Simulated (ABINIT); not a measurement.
**Optical-spectrum calculation, with input and output: SnO (part 1 of 2)**

- system: SnO (P4/nmm, 4 atoms in the cell)
- method: Kohn-Sham DFT of a periodic cell, LDA, PseudoDojo NC SR LDA v0.4.1 standard, no spin polarisation (ABINIT 10.8.3)

The structure derives from a Materials Project entry.

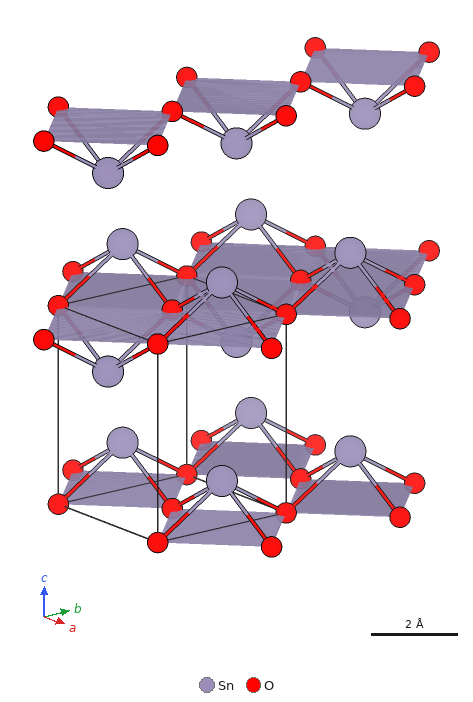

The structure (polyhedral view of the cell of the calculation, repeated 1 × 2 × 2, seen at an oblique angle; polyhedra are completed across the faces of the cell).

### Key numbers

| quantity | value |
| --- | --- |
| outcome | converged |
| space group (tolerance 0.01 Å) | P4/nmm (129) |
| electrons treated | 40 |
| free energy | −5175.6854 eV |
| Fermi energy of the self-consistent step | 5.123 eV |
| pressure | −3.86 GPa |
| largest force (length of the vector) | 0.195 eV/Å |
| hardware | 1 thread of Arm Neoverse V2, 24 GiB of memory available, shared host |

Points of doubt noted for this run: cutoff too low for stress.

### Input
```
# Datasets
ndtset 3

# Pseudopotentials
pp_dirpath "./"
pseudos "Sn.upf, O.upf"

# Structure
acell 3.81369522 3.81369522 4.8869133 Angstrom
rprim
     1.0000000000     0.0000000000     0.0000000000
     0.0000000000     1.0000000000     0.0000000000
     0.0000000000     0.0000000000     1.0000000000
ntypat 2
znucl 50 8
natom 4
typat 1 1 2 2
xred
            1/2            0.0   0.7646261400
            0.0            1/2   0.2353738600
            0.0            0.0            0.0
            1/2            1/2            0.0

# Plane-wave basis
ecut 952.398519 eV

# k points
ngkpt 8 8 8
nshiftk 1
shiftk 0.5 0.5 0.5
istwfk *1

# Exchange and correlation
ixc 7

# Bands and occupations
occopt 1

# SCF cycle
nstep 80
diemac 6.0

# Output
iomode 3
prteig 0
prtebands 0

# Dataset 1: ground state
nband1 20
tolvrs1 1.0e-12
prtden1 1
prtwf1 0
kptopt1 1

# Dataset 2: empty bands at fixed density
iscf2 -2
getden2 1
nband2 32
nbdbuf2 4
tolwfr2 1.0e-12
nstep2 120
prtden2 0
kptopt2 1

# Dataset 3: wave functions and velocity matrix elements in the full zone
optdriver3 8
wfk_task3 "wfk_optics_fullbz"
getwfk3 2
nband3 28
kptopt3 1
prtevk3 1
inclvkb3 2
```

### File optic.abi
```
&FILES
 ddkfile_1 = 'runo_DS3_1_EVK.nc',
 ddkfile_2 = 'runo_DS3_2_EVK.nc',
 ddkfile_3 = 'runo_DS3_3_EVK.nc',
 wfkfile = 'runo_DS3_WFK.nc'
/
&PARAMETERS
 broadening = 0.007350,
 domega = 0.002,
 maxomega = 0.8,
 scissor = 0.036749,
 tolerance = 0.002
/
&COMPUTATIONS
 num_lin_comp = 2,
 lin_comp = 11,33,
 num_nonlin_comp = 0
/
```

Launched with:
```bash
abinit run.abi > log 2>&1
optic optic.abi > optic.log 2>&1
```

### Output
```
.Version 10.8.3 of ABINIT
 DATASET    1 : space group P4/n m m (#129); Bravais tP (primitive tetrag.)
================================================================================
 Values of the parameters that define the memory need for DATASET  1.
     intxc =       0    ionmov =       0      iscf =       7    lmnmax =       6
     lnmax =       6     mgfft =      50  mpssoang =       3    mqgrid =    3001
     natom =       4  nloc_mem =       1    nspden =       1   nspinor =       1
    nsppol =       1      nsym =      16    n1xccc =    2501    ntypat =       2
    occopt =       1   xclevel =       1
       mpw =        4780          nfft =       80000          nkpt =          40
================================================================================
================================================================================

 DATASET    2 : space group P4/n m m (#129); Bravais tP (primitive tetrag.)
================================================================================
 Values of the parameters that define the memory need for DATASET  2.
     intxc =       0    ionmov =       0      iscf =      -2    lmnmax =       6
     lnmax =       6     mgfft =      50  mpssoang =       3    mqgrid =    3001
     natom =       4  nloc_mem =       1    nspden =       1   nspinor =       1
    nsppol =       1      nsym =      16    n1xccc =    2501    ntypat =       2
    occopt =       1   xclevel =       1
       mpw =        4780          nfft =       80000          nkpt =          40
================================================================================
================================================================================

 DATASET    3 : space group P4/n m m (#129); Bravais tP (primitive tetrag.)
================================================================================
 Values of the parameters that define the memory need for DATASET  3.
     intxc =       0    ionmov =       0      iscf =       7    lmnmax =       6
     lnmax =       6     mgfft =      50  mpssoang =       3    mqgrid =    3001
     natom =       4  nloc_mem =       1    nspden =       1   nspinor =       1
    nsppol =       1      nsym =      16    n1xccc =    2501    ntypat =       2
    occopt =       1   xclevel =       1
       mpw =        4780          nfft =       80000          nkpt =          40
================================================================================
================================================================================

--------------------------------------------------------------------------------
------------- Echo of variables that govern the present computation ------------
--------------------------------------------------------------------------------
 -outvars: echo values of preprocessed input variables --------
            acell      7.2068394935E+00  7.2068394935E+00  9.2349277381E+00 Bohr
              amu      1.18710000E+02  1.59994000E+01
           diemac      6.00000000E+00
             ecut      3.50000000E+01 Hartree
           getden1          0
           getden2          1
           getden3          0
           getwfk1          0
           getwfk2          0
           getwfk3          2
             iscf1          7
             iscf2         -2
             iscf3          7
              ixc           7
           jdtset        1    2    3
         kptrlatt        8    0    0      0    8    0      0    0    8
          kptrlen      5.76547159E+01
            natom           4
            nband1         20
            nband2         32
            nband3         28
           nbdbuf1          0
           nbdbuf2          4
           nbdbuf3          0
           ndtset           3
            ngfft          40      40      50
             nkpt          40
            nstep1         80
            nstep2        120
            nstep3         80
             nsym          16
           ntypat           2
        optdriver1          0
        optdriver2          0
        optdriver3          8
           prtden1          1
           prtden2          0
           prtden3          1
        prtebands           0
           prteig           0
           prtevk1          0
           prtevk2          0
           prtevk3          1
            prtwf1          0
            prtwf2          1
            prtwf3          1
           shiftk      5.00000000E-01  5.00000000E-01  5.00000000E-01
          spgroup         129
           tolvrs1     1.00000000E-12
           tolvrs2     0.00000000E+00
           tolvrs3     0.00000000E+00
           tolwfr1     0.00000000E+00
           tolwfr2     1.00000000E-12
           tolwfr3     0.00000000E+00
            typat      1  1  2  2
         wfk_task1          0
         wfk_task2          0
         wfk_task3          7
           xangst      1.9068476100E+00  0.0000000000E+00  3.7366616531E+00
                       0.0000000000E+00  1.9068476100E+00  1.1502516469E+00
                       0.0000000000E+00  0.0000000000E+00  0.0000000000E+00
                       1.9068476100E+00  1.9068476100E+00  0.0000000000E+00
            xcart      3.6034197467E+00  0.0000000000E+00  7.0612671495E+00
                       0.0000000000E+00  3.6034197467E+00  2.1736605885E+00
                       0.0000000000E+00  0.0000000000E+00  0.0000000000E+00
                       3.6034197467E+00  3.6034197467E+00  0.0000000000E+00
             xred      5.0000000000E-01  0.0000000000E+00  7.6462614000E-01
                       0.0000000000E+00  5.0000000000E-01  2.3537386000E-01
                       0.0000000000E+00  0.0000000000E+00  0.0000000000E+00
                       5.0000000000E-01  5.0000000000E-01  0.0000000000E+00
            znucl       50.00000    8.00000

================================================================================

 chkinp: Checking input parameters for consistency, jdtset=   1.

 chkinp: Checking input parameters for consistency, jdtset=   2.

 chkinp: Checking input parameters for consistency, jdtset=   3.

================================================================================
== DATASET  1 ==================================================================

--- !DatasetInfo
iteration_state: {dtset: 1, }
dimensions: {natom: 4, nkpt: 40, mband: 20, nsppol: 1, nspinor: 1, nspden: 1, mpw: 4780, }
cutoff_energies: {ecut:  35.0, pawecutdg:  -1.0, }
electrons: {nelect:   4.00000000E+01, charge:   0.00000000E+00, occopt:   1.00000000E+00, tsmear:   1.00000000E-02, }
meta: {optdriver: 0, ionmov: 0, optcell: 0, iscf: 7, paral_kgb: 0, }
...

 Exchange-correlation functional for the present dataset will be:
  LDA: Perdew-Wang 92 LSD fit to Ceperley-Alder data - ixc=7
  J.P.Perdew and Y.Wang, PRB 45, 13244 (1992)

 Real(R)+Recip(G) space primitive vectors, cartesian coordinates (Bohr,Bohr^-1):
 R(1)=  7.2068395  0.0000000  0.0000000  G(1)=  0.1387571  0.0000000  0.0000000
 R(2)=  0.0000000  7.2068395  0.0000000  G(2)=  0.0000000  0.1387571  0.0000000
 R(3)=  0.0000000  0.0000000  9.2349277  G(3)=  0.0000000  0.0000000  0.1082846
 Unit cell volume ucvol=  4.7964862E+02 bohr^3
 Angles (23,13,12)=  9.00000000E+01  9.00000000E+01  9.00000000E+01 degrees

 getcut: wavevector=  0.0000  0.0000  0.0000  ngfft=  40  40  50
         ecut(hartree)=     35.000   => boxcut(ratio)=   2.03300

--- Pseudopotential description ------------------------------------------------
- pspini: atom type   1  psp file is ./Sn.upf
  50.00000  14.00000  180309                  znucl, zion, pspdat
12 -1012 2 -1 1608                            pspcod,pspxc,lmax,lloc,mmax
     nproj     2     2     2

- pspini: atom type   2  psp file is ./O.upf
   8.00000   6.00000  201201                  znucl, zion, pspdat
12 -1012 2 -1 926                             pspcod,pspxc,lmax,lloc,mmax
     nproj     2     2     1

   3.10050884E+03                                ecore*ucvol(ha*bohr**3)
--------------------------------------------------------------------------------

================================================================================

--- !BeginCycle
iteration_state: {dtset: 1, }
solver: {iscf: 7, nstep: 80, nline: 4, wfoptalg: 0, }
tolerances: {tolvrs: 1.00E-12, }
...

     iter   Etot(hartree)      deltaE(h)  residm     vres2
 ETOT  1  -188.67823526886    -1.887E+02 4.125E-01 3.416E+02
 ETOT  2  -190.10316585359    -1.425E+00 9.169E-02 2.250E+02
 ETOT  3  -190.17194617380    -6.878E-02 1.043E-02 1.894E+02
 ETOT  4  -190.16731029334     4.636E-03 6.996E-04 2.293E+02
 ETOT  5  -190.20125540642    -3.395E-02 3.114E-04 1.697E+01
 ETOT  6  -190.20224103613    -9.856E-04 2.168E-05 7.838E+00
 ETOT  7  -190.20267413802    -4.331E-04 2.620E-06 3.083E+00
 ETOT  8  -190.20292231779    -2.482E-04 4.190E-06 6.981E-02
 ETOT  9  -190.20292896711    -6.649E-06 4.260E-07 7.866E-04
 ETOT 10  -190.20292918596    -2.188E-07 1.130E-08 3.861E-05
 ETOT 11  -190.20292919017    -4.211E-09 1.755E-09 2.944E-05
 ETOT 12  -190.20292919276    -2.593E-09 1.246E-10 1.326E-07
 ETOT 13  -190.20292919280    -3.411E-11 2.522E-11 1.264E-08
 ETOT 14  -190.20292919280     2.217E-12 1.570E-12 3.479E-11
 ETOT 15  -190.20292919279     5.514E-12 3.557E-13 3.512E-13

 At SCF step   15       vres2   =  3.51E-13 < tolvrs=  1.00E-12 =>converged.

 Cartesian components of stress tensor (hartree/bohr^3)
  sigma(1 1)=  1.34620289E-04  sigma(3 2)=  0.00000000E+00
  sigma(2 2)=  1.34620289E-04  sigma(3 1)=  0.00000000E+00
  sigma(3 3)=  1.24565404E-04  sigma(2 1)=  0.00000000E+00
```
